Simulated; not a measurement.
**C₆H₁₀Cl₂Si: single points with varied inputs**

How do the results and run time of C₆H₁₀Cl₂Si respond when the settings are drawn wide?

Program: an electronic-structure code, Gaussian basis. Level of theory: the settings change from run to run. These are calculated values, not measurements.

**1. The relaxed structure**

The structure was relaxed beforehand with PBE0-D4 in a triple-zeta def2 set.

SMILES `C=CC[Si](Cl)(Cl)CC=C`, 19 atoms, charge 0, spin multiplicity 1.

Atoms are counted from 1 here; the program's logs count them from 0.

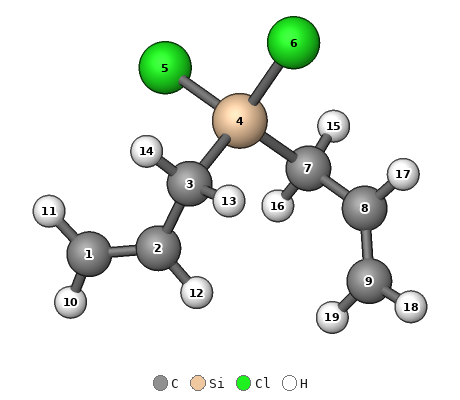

The geometry (carbon grey, silicon light orange, chlorine green, hydrogen white); atoms are numbered from 1 in the order of the file.

**2. SVWN5/def2-TZVPD**

Set apart from the defaults: atoms shaken by 0.08 Å.

The input, in.yaml:

```yaml
crystal:
  periodic: [false, false, false]
  atoms:
    - {symbol: C, position_ang: [-2.558998, -0.626925, -1.246898]}
    - {symbol: C, position_ang: [-1.264765, -0.821850, -0.864399]}
    - {symbol: C, position_ang: [-1.084782, -1.098450, 0.579301]}
    - {symbol: Si, position_ang: [-0.343103, 0.405368, 1.371609]}
    - {symbol: Cl, position_ang: [-1.994216, 1.738444, 1.559082]}
    - {symbol: Cl, position_ang: [0.282281, 0.038518, 3.247104]}
    - {symbol: C, position_ang: [0.936322, 1.416116, 0.264848]}
    - {symbol: C, position_ang: [2.258694, 0.524054, 0.306734]}
    - {symbol: C, position_ang: [2.549212, -0.096575, -0.907332]}
    - {symbol: H, position_ang: [-2.747860, -0.553304, -2.464359]}
    - {symbol: H, position_ang: [-3.396737, -0.676552, -0.740084]}
    - {symbol: H, position_ang: [-0.577813, -1.003230, -1.577582]}
    - {symbol: H, position_ang: [-0.308352, -1.720985, 0.778962]}
    - {symbol: H, position_ang: [-1.904290, -1.297719, 1.187188]}
    - {symbol: H, position_ang: [1.298121, 2.353010, 1.048071]}
    - {symbol: H, position_ang: [0.609579, 1.432542, -0.572513]}
    - {symbol: H, position_ang: [2.747578, 0.320014, 1.119182]}
    - {symbol: H, position_ang: [3.325145, -0.638987, -0.883369]}
    - {symbol: H, position_ang: [1.974568, 0.029403, -1.791921]}
basis:
  gaussian: {orbitals: def2-TZVPD}
hamiltonian: {xc: {name: SVWN5}}
output: {forces: true}
```

Launch:

```console
dft run in.yaml --threads 5 --pin off --events-out ev --progress --plain --max-ram 66560MiB --backend cuda --devices 0, --max-vram 37GiB
```

The program printed, cut to the lines that bear on the results:

```text
Functional definition: SVWN5
  name "SVWN5"
  cite "Dirac, Proc. Camb. Phil. Soc. 26, 376 (1930) doi:10.1017/S0305004100016108"
  cite "Slater, Phys. Rev. 81, 385 (1951) doi:10.1103/PhysRev.81.385"
  cite "Vosko, Wilk & Nusair, Can. J. Phys. 58, 1200 (1980) doi:10.1139/p80-159"
[...]
2389 factors; their error is unknown
[...]
mean field -39137.99862513 eV, -1438.2949207853 hartree, gradient 2.0e-5 eV, S^2 0.000000; 0 other end points of the search recorded, 0 dependent functions left out
[...]
reference -39137.99870340 eV, -1438.2949236616 hartree; 47, 47 occupied and 400, 400 virtual orbitals, 2389 factors
Total energy: -39137.99870340 eV, -1438.2949236616 hartree
Atom 0 at    -2.558998    -0.626925    -1.246898 Å, force     5.571319     0.108405    -6.798100 eV/Å
Atom 1 at    -1.264765    -0.821850    -0.864399 Å, force    -6.066808    -0.097448     3.104626 eV/Å
Atom 2 at    -1.084782    -1.098450     0.579301 Å, force     1.209487     3.130250    -1.597095 eV/Å
Atom 3 at    -0.343103     0.405368     1.371609 Å, force    -0.647771     2.442078    -1.371295 eV/Å
Atom 4 at    -1.994216     1.738444     1.559082 Å, force     0.630515    -0.489660     0.016042 eV/Å
Atom 5 at     0.282281     0.038518     3.247104 Å, force     0.393695    -0.158394     0.436702 eV/Å
Atom 6 at     0.936322     1.416116     0.264848 Å, force     7.020607    -1.435594    15.762776 eV/Å
Atom 7 at     2.258694     0.524054     0.306734 Å, force    -5.521281     0.903600    -9.045519 eV/Å
Atom 8 at     2.549212    -0.096575    -0.907332 Å, force    -5.035960     5.007278     4.098191 eV/Å
Atom 9 at    -2.747860    -0.553304    -2.464359 Å, force     0.398657    -0.021086     2.927698 eV/Å
Atom 10 at    -3.396737    -0.676552    -0.740084 Å, force    -4.117142    -0.013459     3.233236 eV/Å
Atom 11 at    -0.577813    -1.003230    -1.577582 Å, force     2.934952    -0.269449    -2.300519 eV/Å
Atom 12 at    -0.308352    -1.720985     0.778962 Å, force     2.481541    -2.851738     0.504357 eV/Å
Atom 13 at    -1.904290    -1.297719     1.187188 Å, force    -2.039715    -0.656868     0.851765 eV/Å
Atom 14 at     1.298121     2.353010     1.048071 Å, force    -1.621458    -1.782695    -2.690637 eV/Å
Atom 15 at     0.609579     1.432542    -0.572513 Å, force    -4.139279     1.355704   -10.919564 eV/Å
Atom 16 at     2.747578     0.320014     1.119182 Å, force     3.022249    -0.906605     5.017100 eV/Å
Atom 17 at     3.325145    -0.638987    -0.883369 Å, force     6.098218    -4.548056    -0.391358 eV/Å
Atom 18 at     1.974568     0.029403    -1.791921 Å, force    -0.571826     0.283737    -0.838405 eV/Å
Dipole moment:     0.294860    -0.341174    -0.232541 e Å
```

Run time: 9.5 s. Hardware: 1 × H100 (card shared with other runs) with 5 threads of AMD EPYC 7R13, shared host; peak host memory 0.93 GiB.

Largest force 17.315 eV/Å, dipole 2.44 D.

**3. HSE06/cc-pVTZ-DK**

This run has unrestricted orbitals, D4 dispersion.

The input, in.yaml:

```yaml
crystal:
  periodic: [false, false, false]
  atoms:
    - {symbol: C, position_ang: [-2.538907, -0.660160, -1.355916]}
    - {symbol: C, position_ang: [-1.324699, -0.869799, -0.864092]}
    - {symbol: C, position_ang: [-1.002380, -1.051614, 0.580171]}
    - {symbol: Si, position_ang: [-0.393392, 0.537075, 1.349944]}
    - {symbol: Cl, position_ang: [-1.961568, 1.851373, 1.514182]}
    - {symbol: Cl, position_ang: [0.286779, 0.118903, 3.246814]}
    - {symbol: C, position_ang: [0.976678, 1.367669, 0.389853]}
    - {symbol: C, position_ang: [2.155723, 0.471333, 0.226682]}
    - {symbol: C, position_ang: [2.528209, -0.099462, -0.912114]}
    - {symbol: H, position_ang: [-2.697857, -0.512208, -2.417207]}
    - {symbol: H, position_ang: [-3.414754, -0.630078, -0.715709]}
    - {symbol: H, position_ang: [-0.475881, -0.886023, -1.543822]}
    - {symbol: H, position_ang: [-0.212605, -1.796413, 0.720749]}
    - {symbol: H, position_ang: [-1.875910, -1.376811, 1.152222]}
    - {symbol: H, position_ang: [1.240179, 2.282186, 0.931742]}
    - {symbol: H, position_ang: [0.561646, 1.663324, -0.578993]}
    - {symbol: H, position_ang: [2.723594, 0.262074, 1.130516]}
    - {symbol: H, position_ang: [3.385023, -0.760792, -0.957029]}
    - {symbol: H, position_ang: [1.998120, 0.085122, -1.841591]}
basis:
  gaussian: {orbitals: cc-pVTZ-DK}
magnetization: {spin_polarized: true, initial_magnetization: 0}
hamiltonian: {xc: {name: HSE06}, dispersion: d4}
output: {forces: true}
```

The command is unchanged.

The program printed, cut to the lines that bear on the results:

```text
Functional definition: HSE06
  name "HSE06"
  cite "Heyd, Scuseria & Ernzerhof, J. Chem. Phys. 118, 8207 (2003) doi:10.1063/1.1564060"
  cite "Krukau, Vydrov, Izmaylov & Scuseria, J. Chem. Phys. 125, 224106 (2006) doi:10.1063/1.2404663"
  cite "Heyd & Scuseria, J. Chem. Phys. 120, 7274 (2004) doi:10.1063/1.1668634"
  cite "Ernzerhof & Perdew, J. Chem. Phys. 109, 3313 (1998) doi:10.1063/1.476928"
  cite "Perdew, Burke & Ernzerhof, Phys. Rev. Lett. 77, 3865 (1996) doi:10.1103/PhysRevLett.77.3865"
  parent pbe
[...]
  # The whole range is PBE's own exchange, as in plane waves. The composition of these papers is wPBEh.
[...]
2541 factors; their error is unknown
161 factors; integrals over basis functions are off by at most 2.8e-7 eV
[...]
Atom 9 at    -2.697857    -0.512208    -2.417207 Å, force     0.003923    -0.003759     0.019885 eV/Å
Atom 10 at    -3.414754    -0.630078    -0.715709 Å, force     0.018601    -0.000872    -0.010946 eV/Å
Atom 11 at    -0.475881    -0.886023    -1.543822 Å, force    -0.018240    -0.000837     0.014553 eV/Å
Atom 12 at    -0.212605    -1.796413     0.720749 Å, force    -0.016520     0.016292    -0.001121 eV/Å
Atom 13 at    -1.875910    -1.376811     1.152222 Å, force     0.019661     0.003716    -0.013825 eV/Å
Atom 14 at     1.240179     2.282186     0.931742 Å, force    -0.005731    -0.018363    -0.012931 eV/Å
Atom 15 at     0.561646     1.663324    -0.578993 Å, force     0.009599    -0.007200     0.020171 eV/Å
Atom 16 at     2.723594     0.262074     1.130516 Å, force    -0.012635     0.004871    -0.020602 eV/Å
Atom 17 at     3.385023    -0.760792    -0.957029 Å, force    -0.015207     0.013458     0.001916 eV/Å
Atom 18 at     1.998120     0.085122    -1.841591 Å, force     0.008346    -0.002202     0.018812 eV/Å
Dipole moment:     0.170403    -0.140084    -0.331076 e Å
```

Wall time 13 s (1 × H100 (card shared with other runs) with 5 threads of AMD EPYC 7R13, shared host); peak host memory 1.2 GiB.

Largest force 0.187 eV/Å, dipole 1.91 D, ⟨S²⟩ 0.000.

**4. BHLYP/STO-3G**

Options: multiplicity 3, atoms shaken by 0.03 Å, D3(BJ) with three-body dispersion.

The input, in.yaml:

```yaml
crystal:
  periodic: [false, false, false]
  atoms:
    - {symbol: C, position_ang: [-2.471747, -0.677281, -1.364816]}
    - {symbol: C, position_ang: [-1.325158, -0.913423, -0.883525]}
    - {symbol: C, position_ang: [-1.010420, -1.063149, 0.577260]}
    - {symbol: Si, position_ang: [-0.402271, 0.555948, 1.339249]}
    - {symbol: Cl, position_ang: [-1.958332, 1.860572, 1.524377]}
    - {symbol: Cl, position_ang: [0.304912, 0.098257, 3.229390]}
    - {symbol: C, position_ang: [0.949238, 1.390378, 0.395571]}
    - {symbol: C, position_ang: [2.131467, 0.466713, 0.167722]}
    - {symbol: C, position_ang: [2.507962, -0.084839, -0.878126]}
    - {symbol: H, position_ang: [-2.654413, -0.589471, -2.448778]}
    - {symbol: H, position_ang: [-3.389414, -0.630741, -0.729736]}
    - {symbol: H, position_ang: [-0.474526, -0.895705, -1.514870]}
    - {symbol: H, position_ang: [-0.190704, -1.839656, 0.709314]}
    - {symbol: H, position_ang: [-1.889967, -1.324093, 1.184141]}
    - {symbol: H, position_ang: [1.267768, 2.324058, 0.910358]}
    - {symbol: H, position_ang: [0.560699, 1.688974, -0.566650]}
    - {symbol: H, position_ang: [2.713010, 0.245019, 1.096872]}
    - {symbol: H, position_ang: [3.421358, -0.766242, -0.946151]}
    - {symbol: H, position_ang: [1.993333, 0.103787, -1.839078]}
basis:
  gaussian: {orbitals: STO-3G}
magnetization: {spin_polarized: true, initial_magnetization: 2}
hamiltonian: {xc: {name: BHLYP}, dispersion: d3bjatm}
output: {forces: true}
```

Launch:

```console
dft run in.yaml --threads 5 --pin off --events-out ev --progress --plain --max-ram 66560MiB --backend cpu
```

The program printed, cut to the lines that bear on the results:

```text
Functional definition: BHLYP
  name "BHLYP"
  cite "Becke, J. Chem. Phys. 98, 1372 (1993) doi:10.1063/1.464304"
  cite "Becke, Phys. Rev. A 38, 3098 (1988) doi:10.1103/PhysRevA.38.3098"
  cite "Lee, Yang & Parr, Phys. Rev. B 37, 785 (1988) doi:10.1103/PhysRevB.37.785"
[...]
859 factors; integrals over basis functions are off by at most 4.3e-5 eV
[...]
mean field -38860.50960638 eV, -1428.0973874350 hartree, gradient 3.7e-5 eV, S^2 2.008923; 0 other end points of the search recorded, 0 dependent functions left out
[...]
reference -38860.50979461 eV, -1428.0973943522 hartree; 48, 46 occupied and 19, 21 virtual orbitals, 859 factors
Total energy: -38861.39750710 eV, -1428.1300171847 hartree
Atom 0 at    -2.471747    -0.677281    -1.364816 Å, force   -20.104732     4.276912    -7.637962 eV/Å
[...]
Atom 9 at    -2.654413    -0.589471    -2.448778 Å, force     0.091911    -0.201730     0.783766 eV/Å
Atom 10 at    -3.389414    -0.630741    -0.729736 Å, force     1.066544    -0.003129    -0.774833 eV/Å
Atom 11 at    -0.474526    -0.895705    -1.514870 Å, force     1.133692     0.123068    -0.645801 eV/Å
Atom 12 at    -0.190704    -1.839656     0.709314 Å, force    -1.211620     1.153251     0.074082 eV/Å
Atom 13 at    -1.889967    -1.324093     1.184141 Å, force     0.190663    -0.369960    -0.428949 eV/Å
Atom 14 at     1.267768     2.324058     0.910358 Å, force    -0.163331    -0.823583    -0.260229 eV/Å
Atom 15 at     0.560699     1.688974    -0.566650 Å, force    -0.314245     0.180418    -0.457813 eV/Å
Atom 16 at     2.713010     0.245019     1.096872 Å, force    -0.674079     0.349510    -0.697087 eV/Å
Atom 17 at     3.421358    -0.766242    -0.946151 Å, force    -1.742541     1.234831     0.214705 eV/Å
Atom 18 at     1.993333     0.103787    -1.839078 Å, force     0.390322    -0.316235     0.503112 eV/Å
Dipole moment:     0.216186    -0.227937    -0.601502 e Å
```

Wall time 7 s (5 threads of AMD EPYC 7R13, shared host); peak memory 0.34 GiB.

Largest force 21.928 eV/Å, dipole 3.26 D, ⟨S²⟩ 2.009.

**5. B3LYP5/cc-pVDZ**

This run has atoms shaken by 0.08 Å, the search for lower states set to off.

The input, in.yaml:

```yaml
crystal:
  periodic: [false, false, false]
  atoms:
    - {symbol: C, position_ang: [-2.634328, -0.583291, -1.382424]}
    - {symbol: C, position_ang: [-1.401069, -0.972385, -0.720732]}
    - {symbol: C, position_ang: [-1.044504, -0.919768, 0.684143]}
    - {symbol: Si, position_ang: [-0.376022, 0.638757, 1.378485]}
    - {symbol: Cl, position_ang: [-1.985804, 1.913124, 1.435775]}
    - {symbol: Cl, position_ang: [0.331896, 0.104807, 3.272131]}
    - {symbol: C, position_ang: [1.027407, 1.434832, 0.329355]}
    - {symbol: C, position_ang: [2.010484, 0.535070, 0.246817]}
    - {symbol: C, position_ang: [2.525976, -0.147250, -0.907695]}
    - {symbol: H, position_ang: [-2.737201, -0.497682, -2.257002]}
    - {symbol: H, position_ang: [-3.579681, -0.752845, -0.683229]}
    - {symbol: H, position_ang: [-0.415922, -0.888159, -1.531367]}
    - {symbol: H, position_ang: [-0.253628, -1.626791, 0.772600]}
    - {symbol: H, position_ang: [-1.905490, -1.437683, 1.116955]}
    - {symbol: H, position_ang: [1.285681, 2.311768, 0.935219]}
    - {symbol: H, position_ang: [0.543684, 1.706647, -0.748378]}
    - {symbol: H, position_ang: [2.710671, 0.275928, 1.156917]}
    - {symbol: H, position_ang: [3.416200, -0.769167, -0.944155]}
    - {symbol: H, position_ang: [2.102210, 0.109809, -1.873388]}
basis:
  gaussian: {orbitals: cc-pVDZ}
hamiltonian: {xc: {name: B3LYP5}}
scf: {lower_state_search: off}
output: {forces: true}
```

Same command.

The program printed, cut to the lines that bear on the results:

```text
Functional definition: B3LYP5
  name "B3LYP5"
  cite "Stephens, Devlin, Chabalowski & Frisch, J. Phys. Chem. 98, 11623 (1994) doi:10.1021/j100096a001"
  cite "Becke, Phys. Rev. A 38, 3098 (1988) doi:10.1103/PhysRevA.38.3098"
  cite "Lee, Yang & Parr, Phys. Rev. B 37, 785 (1988) doi:10.1103/PhysRevB.37.785"
  cite "Vosko, Wilk & Nusair, Can. J. Phys. 58, 1200 (1980) doi:10.1139/p80-159"
[...]
1793 factors; integrals over basis functions are off by at most 1.5e-3 eV
[...]
mean field -39298.55551614 eV, -1444.1952777006 hartree, gradient 3.2e-6 eV, S^2 0.000000; 0 other end points of the search recorded, 0 dependent functions left out
[...]
reference -39298.55583299 eV, -1444.1952893445 hartree; 47, 47 occupied and 141, 141 virtual orbitals, 1793 factors
Total energy: -39298.55583299 eV, -1444.1952893445 hartree
[...]
Atom 11 at    -0.415922    -0.888159    -1.531367 Å, force    -2.551683    -0.440817     2.216458 eV/Å
Atom 12 at    -0.253628    -1.626791     0.772600 Å, force     1.279150    -0.983667     0.521771 eV/Å
Atom 13 at    -1.905490    -1.437683     1.116955 Å, force    -0.212242     0.510486     1.348886 eV/Å
Atom 14 at     1.285681     2.311768     0.935219 Å, force     0.037868     0.502516    -0.245266 eV/Å
Atom 15 at     0.543684     1.706647    -0.748378 Å, force     0.962926    -0.288382     2.417710 eV/Å
Atom 16 at     2.710671     0.275928     1.156917 Å, force    -1.682617     0.653526    -1.155143 eV/Å
Atom 17 at     3.416200    -0.769167    -0.944155 Å, force     0.014799    -0.215461     0.514389 eV/Å
Atom 18 at     2.102210     0.109809    -1.873388 Å, force    -0.290975    -0.063992    -0.401976 eV/Å
Dipole moment:     0.211582    -0.048543    -0.221079 e Å
Checks for a lower state left out: stability, starts, cluster_reference, orbital_swaps, neighbouring_geometries, increment
```

It took 5.5 s on 5 threads of AMD EPYC 7R13, shared host; peak memory 0.57 GiB.

Largest force 18.754 eV/Å, dipole 1.49 D.

**6. r2SCANh/def2-TZVPD**

Set apart from the defaults: charge +1, multiplicity 2, coordinates scaled by 1.05, the search for lower states set to light.

The input, in.yaml:

```yaml
crystal:
  periodic: [false, false, false]
  atoms:
    - {symbol: C, position_ang: [-2.665852, -0.693168, -1.423712]}
    - {symbol: C, position_ang: [-1.390934, -0.913289, -0.907297]}
    - {symbol: C, position_ang: [-1.052499, -1.104195, 0.609180]}
    - {symbol: Si, position_ang: [-0.413062, 0.563929, 1.417442]}
    - {symbol: Cl, position_ang: [-2.059646, 1.943942, 1.589891]}
    - {symbol: Cl, position_ang: [0.301118, 0.124848, 3.409154]}
    - {symbol: C, position_ang: [1.025512, 1.436052, 0.409345]}
    - {symbol: C, position_ang: [2.263509, 0.494899, 0.238016]}
    - {symbol: C, position_ang: [2.654619, -0.104435, -0.957720]}
    - {symbol: H, position_ang: [-2.832749, -0.537818, -2.538067]}
    - {symbol: H, position_ang: [-3.585492, -0.661582, -0.751494]}
    - {symbol: H, position_ang: [-0.499675, -0.930324, -1.621013]}
    - {symbol: H, position_ang: [-0.223235, -1.886234, 0.756786]}
    - {symbol: H, position_ang: [-1.969706, -1.445652, 1.209833]}
    - {symbol: H, position_ang: [1.302188, 2.396296, 0.978329]}
    - {symbol: H, position_ang: [0.589728, 1.746490, -0.607942]}
    - {symbol: H, position_ang: [2.859774, 0.275177, 1.187042]}
    - {symbol: H, position_ang: [3.554274, -0.798832, -1.004880]}
    - {symbol: H, position_ang: [2.098026, 0.089378, -1.933671]}
basis:
  gaussian: {orbitals: def2-TZVPD}
total_charge: 1
magnetization: {spin_polarized: true, initial_magnetization: 1}
hamiltonian: {xc: {name: r2SCANh}}
scf: {lower_state_search: light}
```

Launch:

```console
dft run in.yaml --threads 5 --pin off --events-out ev --progress --plain --max-ram 66560MiB --backend cuda --devices 0, --max-vram 37GiB
```

The program printed, cut to the lines that bear on the results:

```text
Functional definition: r2SCANh
  name "r2SCANh"
  cite "Bursch, Neugebauer, Ehlert & Grimme, J. Chem. Phys. 156, 134105 (2022) doi:10.1063/5.0086040"
  cite "Furness, Kaplan, Ning, Perdew & Sun, J. Phys. Chem. Lett. 11, 8208 (2020) doi:10.1021/acs.jpclett.0c02405"
  cite "Furness, Kaplan, Ning, Perdew & Sun, J. Phys. Chem. Lett. 11, 9248 (2020) doi:10.1021/acs.jpclett.0c03077"
  parent r2scan
[...]
2389 factors; their error is unknown
[...]
mean field -39297.47445639 eV, -1444.1555494874 hartree, gradient 3.7e-5 eV, S^2 0.768734; 4 other end points of the search recorded, 0 dependent functions left out
reference -39297.47448606 eV, -1444.1555505776 hartree; 47, 46 occupied and 400, 401 virtual orbitals, 2389 factors
Total energy: -39297.47448606 eV, -1444.1555505776 hartree
```

Run time: 22 s. Hardware: 1 × H100 (card shared with other runs) with 5 threads of AMD EPYC 7R13, shared host; peak host memory 1.1 GiB.

⟨S²⟩ 0.769.

**7. PBE0-DH/def2-SVPD**

This run has unrestricted orbitals, atoms shaken by 0.15 Å.

The input, in.yaml:

```yaml
crystal:
  periodic: [false, false, false]
  atoms:
    - {symbol: C, position_ang: [-2.673892, -0.840240, -1.504145]}
    - {symbol: C, position_ang: [-1.262126, -0.904224, -0.832418]}
    - {symbol: C, position_ang: [-0.879204, -1.109593, 0.529965]}
    - {symbol: Si, position_ang: [-0.413884, 0.439316, 1.319263]}
    - {symbol: Cl, position_ang: [-1.823231, 1.575544, 1.756138]}
    - {symbol: Cl, position_ang: [0.161047, 0.136083, 3.187016]}
    - {symbol: C, position_ang: [0.925952, 1.560435, 0.342769]}
    - {symbol: C, position_ang: [2.053275, 0.222820, 0.361775]}
    - {symbol: C, position_ang: [2.535779, -0.342572, -1.091878]}
    - {symbol: H, position_ang: [-2.703628, -0.255540, -2.369711]}
    - {symbol: H, position_ang: [-3.381918, -0.791720, -0.836654]}
    - {symbol: H, position_ang: [-0.610085, -0.586200, -1.760880]}
    - {symbol: H, position_ang: [-0.215187, -1.722210, 0.357460]}
    - {symbol: H, position_ang: [-1.986209, -1.094304, 0.923948]}
    - {symbol: H, position_ang: [1.341064, 2.353503, 0.861041]}
    - {symbol: H, position_ang: [0.394684, 1.865036, -0.394963]}
    - {symbol: H, position_ang: [2.751374, 0.512264, 1.367488]}
    - {symbol: H, position_ang: [3.782849, -0.792154, -1.134748]}
    - {symbol: H, position_ang: [1.969906, -0.101180, -1.636086]}
basis:
  gaussian: {orbitals: def2-SVPD}
magnetization: {spin_polarized: true, initial_magnetization: 0}
hamiltonian: {xc: {name: PBE0-DH}}
output: {forces: true}
```

The command is unchanged.

The program printed, cut to the lines that bear on the results:

```text
Functional definition: PBE0-DH
  name "PBE0-DH"
  cite "Brémond & Adamo, J. Chem. Phys. 135, 024106 (2011) doi:10.1063/1.3604569"
  cite "Perdew, Burke & Ernzerhof, Phys. Rev. Lett. 77, 3865 (1996) doi:10.1103/PhysRevLett.77.3865"
[...]
2724 factors; integrals over basis functions are off by at most 1.1e-3 eV
[...]
mean field -39257.17939911 eV, -1442.6747334454 hartree, gradient 3.8e-6 eV, S^2 0.717378; 6 other end points of the search recorded, 0 dependent functions left out
21 core orbitals not correlated: weight in the atoms' cores, before any rotation towards them, 1.000 or more for the frozen orbitals, at most 0.000 for the correlated occupied ones
reference -39257.17943477 eV, -1442.6747347559 hartree; 26, 26 occupied and 231, 231 virtual orbitals, 2724 factors
second order -42.42120583 eV of doubles, -0.00000000 eV of singles
[...]
Atom 9 at    -2.703628    -0.255540    -2.369711 Å, force    -0.115859     0.276495    -1.858785 eV/Å
Atom 10 at    -3.381918    -0.791720    -0.836654 Å, force    -4.868071    -0.313278     3.604770 eV/Å
Atom 11 at    -0.610085    -0.586200    -1.760880 Å, force    -0.117419    -1.017926     2.451444 eV/Å
Atom 12 at    -0.215187    -1.722210     0.357460 Å, force     7.164763    -7.874258     0.495636 eV/Å
Atom 13 at    -1.986209    -1.094304     0.923948 Å, force     2.213944    -1.817266     0.572621 eV/Å
Atom 14 at     1.341064     2.353503     0.861041 Å, force     0.929841     1.543783     1.536455 eV/Å
Atom 15 at     0.394684     1.865036    -0.394963 Å, force    -3.016664     1.688166    -6.347477 eV/Å
Atom 16 at     2.751374     0.512264     1.367488 Å, force    -1.744479    -1.780447    -3.129015 eV/Å
Atom 17 at     3.782849    -0.792154    -1.134748 Å, force    -4.821239     1.314787    -0.274828 eV/Å
Atom 18 at     1.969906    -0.101180    -1.636086 Å, force   -14.609324     5.879150   -15.737767 eV/Å
Dipole moment:     0.297794     0.095432    -0.293410 e Å
```

It took 36 s on 1 × H100 (card shared with other runs) with 5 threads of AMD EPYC 7R13, shared host; peak host memory 2.5 GiB.

Largest force 28.756 eV/Å, dipole 2.06 D, ⟨S²⟩ 0.717. The spin excess of 0.72 shows a contaminated determinant.

[end of part 1 of 2]
